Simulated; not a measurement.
# V_F in BaLiF3 (Pm-3m), charge 0

How does the lattice of BaLiF3 (Pm-3m) respond to V_F at charge 0, and which states lie at the filling edge? The model is a cell of 80 host atoms with 1 F taken out.

Calculated with an electronic-structure code; plane-wave PAW DFT, LDA; relaxation and single points of a defect supercell.

## 1. Set-up

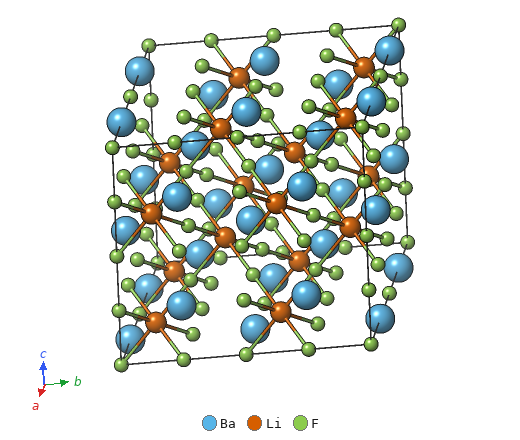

The starting structure, seen slightly off an axis (barium blue, lithium orange, fluorine green). Some periodic images of atoms are drawn too.

The cell holds 79 atoms: 16 Ba, 16 Li and 47 F. Its edges and angles: a = 10.997 Å, b = 10.997 Å, c = 10.997 Å, α = 60.0°, β = 60.0°, γ = 60.0°. It derives from BaLiF3 (space group Pm-3m). Nearest the centre at fractional (0.500, 0.250, 0.750): Li53 at 1.94 Å, Li14 at 1.94 Å, F57 at 2.75 Å, F59 at 2.75 Å, Ba52 at 2.75 Å, F56 at 2.75 Å, Ba70 at 2.75 Å, F58 at 2.75 Å.

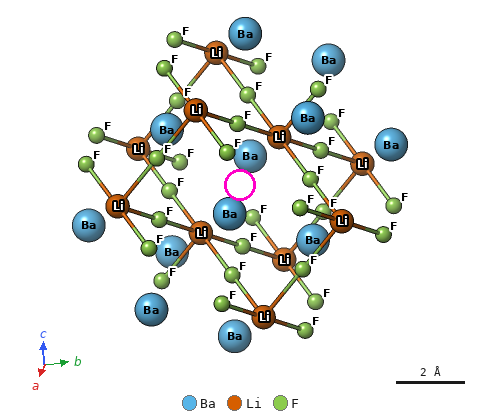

The atoms within 5 Å of the centre. A ring marks the centre wherever it is empty.

As a file:

```xyz
79
Lattice="0.0000 7.7760 7.7760 7.7760 0.0000 7.7760 7.7760 7.7760 0.0000" Properties=species:S:1:pos:R:3 pbc="T T T"
Ba    0.0000    0.0000    0.0000
Ba    3.8880    3.8880    3.8880
Li    1.9440    1.9440    1.9440
Li    5.8320    5.8320    5.8320
F     3.8880    1.9440    1.9440
F     0.0000    1.9440    1.9440
F     1.9440    1.9440    0.0000
F     1.9440    1.9440    3.8880
F     1.9440    0.0000    1.9440
F     1.9440    3.8880    1.9440
Ba    3.8880    3.8880    0.0000
Ba    7.7760    7.7760    3.8880
Li    5.8320    5.8320    1.9440
Li    9.7200    9.7200    5.8320
F     7.7760    5.8320    1.9440
F     3.8880    5.8320    1.9440
F     5.8320    5.8320    0.0000
F     5.8320    5.8320    3.8880
F     5.8320    3.8880    1.9440
F     5.8320    7.7760    1.9440
Ba    3.8880    0.0000    3.8880
Ba    7.7760    3.8880    7.7760
Li    5.8320    1.9440    5.8320
Li    9.7200    5.8320    9.7200
F     7.7760    1.9440    5.8320
F     3.8880    1.9440    5.8320
F     5.8320    1.9440    3.8880
F     5.8320    1.9440    7.7760
F     5.8320    0.0000    5.8320
F     5.8320    3.8880    5.8320
Ba    7.7760    3.8880    3.8880
Ba   11.6640    7.7760    7.7760
Li    9.7200    5.8320    5.8320
Li   13.6080    9.7200    9.7200
F    11.6640    5.8320    5.8320
F     7.7760    5.8320    5.8320
F     9.7200    5.8320    3.8880
F     9.7200    5.8320    7.7760
F     9.7200    3.8880    5.8320
F     9.7200    7.7760    5.8320
Ba    0.0000    3.8880    3.8880
Ba    3.8880    7.7760    7.7760
Li    1.9440    5.8320    5.8320
Li    5.8320    9.7200    9.7200
F     3.8880    5.8320    5.8320
F     0.0000    5.8320    5.8320
F     1.9440    5.8320    3.8880
F     1.9440    5.8320    7.7760
F     1.9440    3.8880    5.8320
F     1.9440    7.7760    5.8320
Ba    3.8880    7.7760    3.8880
Ba    7.7760   11.6640    7.7760
Li    5.8320    9.7200    5.8320
Li    9.7200   13.6080    9.7200
F     3.8880    9.7200    5.8320
F     5.8320    9.7200    3.8880
F     5.8320    9.7200    7.7760
F     5.8320    7.7760    5.8320
F     5.8320   11.6640    5.8320
Ba    3.8880    3.8880    7.7760
Ba    7.7760    7.7760   11.6640
Li    5.8320    5.8320    9.7200
Li    9.7200    9.7200   13.6080
F     7.7760    5.8320    9.7200
F     3.8880    5.8320    9.7200
F     5.8320    5.8320    7.7760
F     5.8320    5.8320   11.6640
F     5.8320    3.8880    9.7200
F     5.8320    7.7760    9.7200
Ba    7.7760    7.7760    7.7760
Ba   11.6640   11.6640   11.6640
Li    9.7200    9.7200    9.7200
Li   13.6080   13.6080   13.6080
F    11.6640    9.7200    9.7200
F     7.7760    9.7200    9.7200
F     9.7200    9.7200    7.7760
F     9.7200    9.7200   11.6640
F     9.7200    7.7760    9.7200
F     9.7200   11.6640    9.7200
```

Known beforehand: the electronic dielectric constant, 2.74, and the static one, 12.77, computed on the host (DFPT, LDA).

The cell's shortest repeat is 11.0 Å.

The run is spin-polarised, with the moment locked to 1 μB.

## 2. Relaxing the atoms, LDA

The atoms start from small random displacements, which break the site symmetry. Forces are taken at one point at (¼, ¼, ¼). The electron count is odd, so at least one spin is unpaired; this run locks the moment at 1 μB.

File q0_M1.relax/input.yaml:

```yaml
crystal:
  lattice:
    - [0.0, 3.88799161, 3.88799161]
    - [3.88799161, 0.0, 3.88799161]
    - [3.88799161, 3.88799161, 0.0]
  atoms:
    - { symbol: Ba, position: [0.0, 0.0, 0.0] }
    - { symbol: Ba, position: [0.5, 0.5, 0.5] }
    - { symbol: Li, position: [0.25, 0.25, 0.25] }
    - { symbol: Li, position: [0.75, 0.75, 0.75] }
    - { symbol: F, position: [0.0, 0.5, 0.5] }
    - { symbol: F, position: [0.5, 0.0, 0.0] }
    - { symbol: F, position: [0.0, 0.0, 0.5] }
    - { symbol: F, position: [0.5, 0.5, 0.0] }
    - { symbol: F, position: [0.0, 0.5, 0.0] }
    - { symbol: F, position: [0.5, 0.0, 0.5] }
  supercell: [2, 2, 2]
  defects: [{ vacancy: 54 }]
basis:
  ecutwfc: 420
  xc_grid: 2
hamiltonian:
  xc: lda
kpoints:
  mp_grid: { grid: [1, 1, 1], shift: [0.25, 0.25, 0.25] }
magnetization:
  spin_polarized: true
  initial_magnetization: 1
  spin_locking: { lock_magnetization: hard }
scf:
  occupations: { method: fixed }
  max_iter: 80
output:
  forces: true
  charged_corrections: { epsilon: 2.74, static_epsilon: 12.77 }
relax:
  f_tol: 0.01
  max_steps: 80
  random_displacement: { seed: 1657 }
checkpoint:
  write: "../q0_M1.relax.run"
  compress: false
  write_wavefunctions: true
  write_every: 100000
```

Command:

```console
$ dft run input.yaml --threads 4 --pin off --max-ram 6594MiB --backend cpu --events-out ev --progress --plain --runs-dir out
```

Numbers of over 12 decimals in the logs are rounded to 6 here.

The log of the run:

```text
[... repeated set-up lines and file paths are left out, and long positions are rounded to six places ...]
Engine: dft, aarch64-unknown-linux-gnu
Pseudopotentials: kind: paw
Pseudopotential: Ba, paw, valence charge 10, recommended cutoff 420 eV (normal), Ba.paw
Pseudopotential: Li, paw, valence charge 3, recommended cutoff 420 eV (normal), Li.paw
Pseudopotential: F, paw, valence charge 7, recommended cutoff 420 eV (normal), F.paw
Functional definition: SPW92
  exchange = slater_x
  correlation = pw_c
Crystal: 79 atoms, lattice volume = 940.364 Å³
Basis set: ecut = 420 eV, 18421 PW (Γ), exchange–correlation on 150×150×150 points (8 copies of the dense FFT grid, shifted against one another)
Bands: 348, of which v1, the nominal top of the filled ones, is band 269 counted from 1 (268 counted from 0)
Symmetry: 1 space group operations
k-points: 1
Non-local potential: Ba, projectors of the file, l = 0: 3, l = 1: 2, l = 2: 2, l = 3: 2
Non-local potential: Li, projectors of the file, l = 0: 3, l = 1: 2, l = 2: 1
Non-local potential: F, projectors of the file, l = 0: 2, l = 1: 2, l = 2: 1
PAW form: soft (Blöchl's): semilocal exchange-correlation on the pseudo side does not see the compensation charge
PAW frozen core: Ba, regenerated for the run's functional, and the local potential with it (the file was generated under x = pbe(κ = 0.804, μ = 0.219515), c = pbe(β = 0.066725))
PAW frozen core: F, regenerated for the run's functional, and the local potential with it (the file was generated under x = pbe(κ = 0.804, μ = 0.219515), c = pbe(β = 0.066725))
PAW one-centre angular grid: Ba, 194 points (default); XC on 64 Gauss nodes
PAW one-centre angular grid: Li, 110 points (default); XC on 64 Gauss nodes
PAW one-centre angular grid: F, 110 points (default); XC on 64 Gauss nodes
Initial density: superposition of atomic densities (chi_scale 0.1, normalization cell, long waves kept (reshape's long-wave potential 0.30 eV rms))
Starting moments: Σ|m| = 1 μB on 79 of 79 sites
Initial wavefunctions: pseudopotential atomic-orbital guess
Functional: x = slater, c = lda
SCF iter   1: F=—  HF=-133206.758869 eV  |F-HF|=—  |Δ(HF+E_count)|=         —  Δρ=7.30e-2 (↑7.30e-2 ↓7.20e-2)  dr2=1.82e2  dr2_m=6.18e-2  M=1.000 μB ∫|m|=1.051 μB  β_m=0.30  ethr=3.10e-3  ⟨swp⟩=6.0  Hψ=2314  notcnv=0  defer=154
preconditioner: auto → Resta (q_TF=auto, 2.485 Å⁻¹)  ε∞=4.3  [insulator: Δε(μ)=1.239 eV  Ē_g=14.506 eV  n_scr=258 (ndim 8)  ℏωp=26.3 eV  f_vac=0.000  ε∞_Penn≈4.3]
spin=Collinear: Resta preconditioning applied to the charge; magnetization (m = ρ↑ − ρ↓) channel mixes plain (no charge-response kernel on spin).
SCF iter   2: F=—  HF=-133166.070588 eV  |F-HF|=—  |Δ(HF+E_count)|=    4.07e1  Δρ=2.30e-2 (↑2.30e-2 ↓2.23e-2)  dr2=3.03e1  dr2_m=3.80e-2  M=1.000 μB ∫|m|=1.040 μB  β_m=0.37  ethr=3.10e-3  ⟨swp⟩=3.5  Hψ=1213  notcnv=0  defer=154
SCF iter   3: F=—  HF=-133158.345068 eV  |F-HF|=—  |Δ(HF+E_count)|=    7.73e0  Δρ=1.07e-2 (↑1.06e-2 ↓1.07e-2)  dr2=6.96e0  dr2_m=1.19e-2  M=1.000 μB ∫|m|=1.029 μB  β_m=0.67  ethr=3.10e-3  ⟨swp⟩=4.0  Hψ=987  notcnv=0  defer=154
SCF iter   4: F=—  HF=-133155.594276 eV  |F-HF|=—  |Δ(HF+E_count)|=    2.75e0  Δρ=2.92e-3 (↑2.90e-3 ↓2.92e-3)  dr2=1.93e-1  dr2_m=2.51e-4  M=1.000 μB ∫|m|=1.022 μB  β_m=0.77  ethr=1.30e-3  ⟨swp⟩=5.0  Hψ=1243  notcnv=0  defer=155
SCF iter   5: F=—  HF=-133155.586813 eV  |F-HF|=—  |Δ(HF+E_count)|=   7.46e-3  Δρ=1.82e-3 (↑1.82e-3 ↓1.79e-3)  dr2=6.97e-2  dr2_m=3.02e-5  M=1.000 μB ∫|m|=1.016 μB  β_m=0.67  ethr=3.60e-5  ⟨swp⟩=3.5  Hψ=1109  notcnv=0  defer=155
SCF iter   6: F=—  HF=-133155.570828 eV  |F-HF|=—  |Δ(HF+E_count)|=   1.60e-2  Δρ=2.88e-4 (↑2.88e-4 ↓2.81e-4)  dr2=3.70e-3  dr2_m=6.84e-6  M=1.000 μB ∫|m|=1.014 μB  β_m=0.83  ethr=1.30e-5  ⟨swp⟩=4.5  Hψ=1030  notcnv=0  defer=155
SCF iter   7: F=—  HF=-133155.569836 eV  |F-HF|=—  |Δ(HF+E_count)|=   9.92e-4  Δρ=6.69e-5 (↑6.32e-5 ↓6.69e-5)  dr2=2.14e-4  dr2_m=1.19e-6  M=1.000 μB ∫|m|=1.014 μB  β_m=0.92  ethr=6.89e-7  ⟨swp⟩=3.0  Hψ=1089  notcnv=0  defer=155
SCF iter   8: F=—  HF=-133155.570988 eV  |F-HF|=—  |Δ(HF+E_count)|=   1.15e-3  Δρ=4.54e-5 (↑4.54e-5 ↓4.52e-5)  dr2=4.72e-5  dr2_m=1.21e-8  M=1.000 μB ∫|m|=1.014 μB  β_m=0.81  ethr=3.99e-8  ⟨swp⟩=2.5  Hψ=1129  notcnv=0  defer=155
SCF iter   9: F=—  HF=-133155.570977 eV  |F-HF|=—  |Δ(HF+E_count)|=   1.14e-5  Δρ=1.75e-5 (↑1.74e-5 ↓1.75e-5)  dr2=7.62e-6  dr2_m=3.28e-9  M=1.000 μB ∫|m|=1.014 μB  β_m=0.78  ethr=8.79e-9  ⟨swp⟩=2.0  Hψ=1011  notcnv=0  defer=155
SCF iter  10: F=-133155.570974 eV  HF=-133155.570975 eV  |F-HF|=4.25e-7  |Δ(HF+E_count)|=   1.70e-6  Δρ=4.68e-6 (↑4.67e-6 ↓4.68e-6)  dr2=6.36e-7  dr2_m=7.28e-10  M=1.000 μB ∫|m|=1.014 μB  ethr=4.66e-10  ⟨swp⟩=4.0  Hψ=2063  notcnv=0
SCF 1 converged in 10 iterations: F = -133155.570974 eV  dr2 = 6.36e-7
  greatest PAW one-centre occupation: 1.000 electrons in one spin orbital (limit 2), on the Li atom at site 32 (counted from 0), in its partial waves of l = 0
relax step   1: F+E_penalty+E_count = -133155.57097441 eV  Δ(F+E_penalty+E_count) = +0.000e0 eV  max|allowed force component| = 8.036e-1 eV/Å  Δτ_max = 0.0000 Å  (10 SCF iters, dr2 threshold 2.50e-6 eV, accepted)
[... the SCF cycles and remarks between the steps are left out from here to the last step ...]
relax step   2: F+E_penalty+E_count = -133155.76790130 eV  Δ(F+E_penalty+E_count) = -1.969e-1 eV  max|allowed force component| = 1.268e0 eV/Å  Δτ_max = 0.1953 Å  (8 SCF iters, dr2 threshold 4.04e-5 eV, accepted)
relax step   3: F+E_penalty+E_count = -133156.69321768 eV  Δ(F+E_penalty+E_count) = -9.253e-1 eV  max|allowed force component| = 2.720e-2 eV/Å  Δτ_max = 0.1486 Å  (6 SCF iters, dr2 threshold 1.00e-4 eV, accepted)
relax step   4: F+E_penalty+E_count = -133156.69323188 eV  Δ(F+E_penalty+E_count) = -1.420e-5 eV  max|allowed force component| = 2.730e-2 eV/Å  Δτ_max = 0.0000 Å  (4 SCF iters, accepted)
relax step   5: F+E_penalty+E_count = -133156.69435785 eV  Δ(F+E_penalty+E_count) = -1.126e-3 eV  max|allowed force component| = 1.722e-2 eV/Å  Δτ_max = 0.0135 Å  (6 SCF iters, accepted)
relax step   6: F+E_penalty+E_count = -133156.69478650 eV  Δ(F+E_penalty+E_count) = -4.286e-4 eV  max|allowed force component| = 1.559e-3 eV/Å  Δτ_max = 0.0078 Å  (5 SCF iters, dr2 threshold 1.18e-7 eV, accepted)
iter 1 solved again at ethr=1.04e-11 eV; its pass at ethr=3.10e-3 eV (dr2=5.60e-8 eV) is discarded
SCF iter   1: F=—  HF=-133156.694787 eV  |F-HF|=—  |Δ(HF+E_count)|=         —  Δρ=1.31e-6 (↑1.31e-6 ↓1.31e-6)  dr2=5.60e-8  dr2_m=3.14e-10  M=1.000 μB ∫|m|=1.016 μB  β_m=0.30  ethr=1.04e-11  ⟨swp⟩=1.5  Hψ=1614  notcnv=0  defer=144
SCF iter   2: F=-133156.694787 eV  HF=-133156.694787 eV  |F-HF|=6.05e-9  |Δ(HF+E_count)|=   1.83e-9  Δρ=9.45e-7 (↑9.41e-7 ↓9.45e-7)  dr2=3.22e-8  dr2_m=1.84e-10  M=1.000 μB ∫|m|=1.016 μB  ethr=1.04e-11  ⟨swp⟩=3.0  Hψ=1261  notcnv=0
SCF 7 converged in 2 iterations: F = -133156.694787 eV  dr2 = 3.22e-8
relax step   7: F+E_penalty+E_count = -133156.69478650 eV  Δ(F+E_penalty+E_count) = -5.733e-9 eV  max|allowed force component| = 1.553e-3 eV/Å  Δτ_max = 0.0000 Å  (2 SCF iters, accepted)
NSCF: frozen V_eff on 1 k-points
the band table was solved once a step of the walk had ended and its energy, with any forces and stress, was formed, with the checks that follow a solve (3068 applications of the Hamiltonian). They found nothing against the state; [...]
SCF converged after 2 iterations
Magnetization: 1.0000 μB (269.0000 up, 268.0000 down)
Absolute magnetization: 1.0194 μB (∫|ρ↑−ρ↓|, with the PAW one-centre terms)
Spin contamination: 0.0006 ħ² per cell (⟨S²⟩ above its minimum at these occupations)
Per-site moments (μB) at R_I (Å): [(0.000751721, 1.133303), (0.000960904, 1.132000), (0.000138802, 0.801398), [... 76 left out ...]
Free energy (F): -133156.694787 eV
Harris-Foulkes:  -133156.694787 eV  (|F-HF|=6.05e-9)
Internal energy: -133156.694787 eV  (E = F + TS)
E sigma→0 (E₀):  -133156.694787 eV
Fermi energy:    11.118144 (↑ 11.118144, ↓ 5.296884) eV
--- Per-component energies (eV) ---
  E_band       = -2075.861418
  E_kinetic    = 12800.501890
  E_local      = -29349.755622  (includes V_loc(G=0)·N_el)
  E_nonlocal   = 3998.059193
  E_hartree    = 10832.328157
  E_xc         = -6575.631229
  E_vxc        = -7231.264993  (∫ρ·V_xc dr)
  E_paw        = -90037.502604  (= ΣΔE_a)
  E_vpaw       = -3958.153881  (= ΣTr[D̂ρ^β])
  E_aug_tail   = 0.094856  (compensation charges beyond the density's cutoff)
  E_ewald      = -34834.632507
  E_core_change = 9.843080  (= ΣΔE_core)
  E_smearing   = -0.000000  (= −TS)
  E_closure    = 0.000000  (closes the sum)
  Σ components = -133156.694787   (vs F -133156.694787, Δ=0.00e0)
--- Forces (eV/Å), atoms counted from 1 ---
  atom   1  Ba    -0.00004380    -0.00007646    -0.00005042
  atom   2  Ba    -0.00078490     0.00008029     0.00023450
  [... 9 atoms left out ...]
  atom  12  Ba     0.00018052     0.00155321     0.00143777
  [... 1 atom left out ...]
  atom  14  Li    -0.00107233    -0.00005107     0.00005903
  [... 37 atoms left out ...]
  atom  52  Ba    -0.00020513    -0.00138696    -0.00138393
  atom  53  Li     0.00131561     0.00006379    -0.00028271
  [... 2 atoms left out ...]
  atom  56  F      0.00060835    -0.00028270    -0.00024119
  atom  57  F      0.00010914     0.00080915     0.00038223
  atom  58  F      0.00045612    -0.00042139    -0.00031055
  atom  59  F      0.00027392     0.00012278     0.00064629
  [... 10 atoms left out ...]
  atom  70  Ba     0.00018666     0.00043381    -0.00072172
  [... 5 atoms left out ...]
  atom  76  F     -0.00054591     0.00037664     0.00041343
  [... 3 atoms left out ...]
  max |Σ_I F_I| component: 1.27e-5 eV/Å
--- Band table (eV) ---
  k-point 0 ↑: bands = ["-34.2678", "-34.2676", "-34.1601", "-34.1592", [... 340 left out ...] "16.8094", "16.8951", "16.9053", "16.9271"]
  k-point 0 ↓: bands = ["-34.2435", "-34.2432", "-34.1599", "-34.1589", [... 340 left out ...] "16.8270", "16.9196", "16.9240", "16.9358"]
--- Relaxed structure (7 steps of the walk, 7 accepted, 0 SCFs on fresh bases) ---
  F+E_penalty+E_count = -133156.69478650 eV   max|allowed force component| = 1.553e-3 eV/Å
  atoms:
    - { symbol: Ba, position: [-0.000788, 0.000106, 0.000346] }
    - { symbol: Ba, position: [0.249118, 0.249791, 0.250838] }
    [... 9 atoms left out ...]
    - { symbol: Ba, position: [0.248266, 0.250083, 0.750366] }
    [... 1 atom left out ...]
    - { symbol: Li, position: [0.369267, 0.380060, 0.880346] }
    [... 37 atoms left out ...]
    - { symbol: Ba, position: [0.750152, 0.250083, 0.750372] }
    - { symbol: Li, position: [0.629163, 0.120107, 0.620384] }
    [... 2 atoms left out ...]
    - { symbol: F, position: [0.500040, 0.000983, 0.749405] }
    - { symbol: F, position: [0.748379, 0.249171, 0.501251] }
    - { symbol: F, position: [0.500035, 0.249124, 0.501278] }
    - { symbol: F, position: [0.748393, 0.000960, 0.749446] }
    [... 10 atoms left out ...]
    - { symbol: Ba, position: [0.499212, 0.501015, 0.499438] }
    [... 5 atoms left out ...]
    - { symbol: F, position: [0.498395, 0.499169, 0.751315] }
    [... 3 atoms left out ...]
```

It took 3.8 min on 4 threads of Arm Neoverse V1, shared host; peak memory 3.5 GiB; 15 min of CPU time.

Relaxation path:

| step | energy less that of the first step (eV) | largest force component (eV/Å) |
| --- | --- | --- |
| 1 | 0.0000 | 0.8036 |
| 2 | -0.1969 | 1.2679 |
| 3 | -1.1222 | 0.0272 |
| 4 | -1.1223 | 0.0273 |
| 5 | -1.1234 | 0.0172 |
| 6 | -1.1238 | 0.0016 |
| 7 | -1.1238 | 0.0016 |

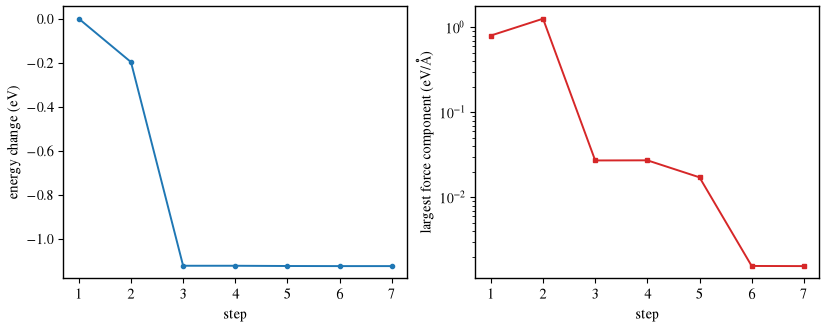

Energy and largest force along the relaxation.

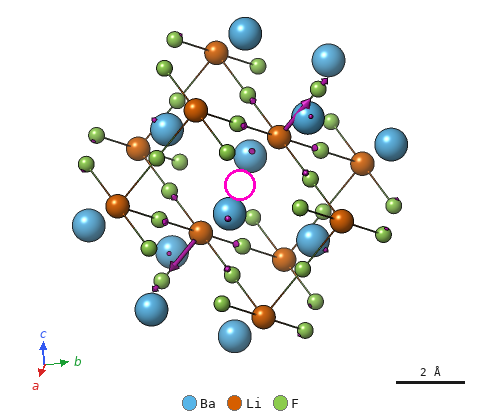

Displacements in the relaxation from the typed sites near the centre, exaggerated, the mean shift taken out; the longest in the cell stands for 0.08 Å. A ring marks the centre wherever it is empty.

The atoms that moved most (Å, from the sites as typed, ahead of the random displacement, the mean shift of all atoms taken out):

| atom | dx | dy | dz | length |
| --- | --- | --- | --- | --- |
| Li53 | -0.077 | 0.000 | 0.000 | 0.077 |
| Li14 | 0.077 | 0.000 | 0.000 | 0.077 |
| F55 | -0.016 | 0.000 | 0.000 | 0.016 |
| F26 | 0.016 | 0.000 | 0.000 | 0.016 |
| F8 | 0.001 | -0.001 | 0.014 | 0.014 |
| F40 | 0.000 | 0.014 | -0.001 | 0.014 |
| F57 | 0.000 | 0.000 | -0.014 | 0.014 |
| F59 | 0.000 | -0.014 | 0.000 | 0.014 |

The largest force component ends at 0.0016 eV/Å, within the tolerance of 0.01 eV/Å. The energy fell by 1.12 eV, counted from the randomly displaced start.

The atoms nearest to the centre after the run:

| atom | distance (Å) |
| --- | --- |
| Li53 | 2.018 |
| Li14 | 2.025 |
| F57 | 2.733 |
| F59 | 2.735 |
| F76 | 2.739 |
| F58 | 2.740 |
| F49 | 2.740 |
| F56 | 2.741 |
| F40 | 2.745 |
| F8 | 2.746 |
| Ba52 | 2.753 |
| Ba70 | 2.758 |
| Ba41 | 2.761 |
| Ba12 | 2.766 |

(Continued in part 2 of 2.)

[Logs are printed without paths, hosts, clocks, repeated set-up lines and the standing remarks that a program may print on its own settings, such as how far it seeks lower states.]

[Hosts, paths, dates, database ids (printed as entryN), source tags and the programs' standing remarks are cut or masked in the printed files.]

[A defect's name tells the site on which it was built; relaxed atoms can leave that site.]

[For some hosts the program warned that the k-mesh of the response run may be too coarse for force constants and the static dielectric constant; such warnings are not shown here.]
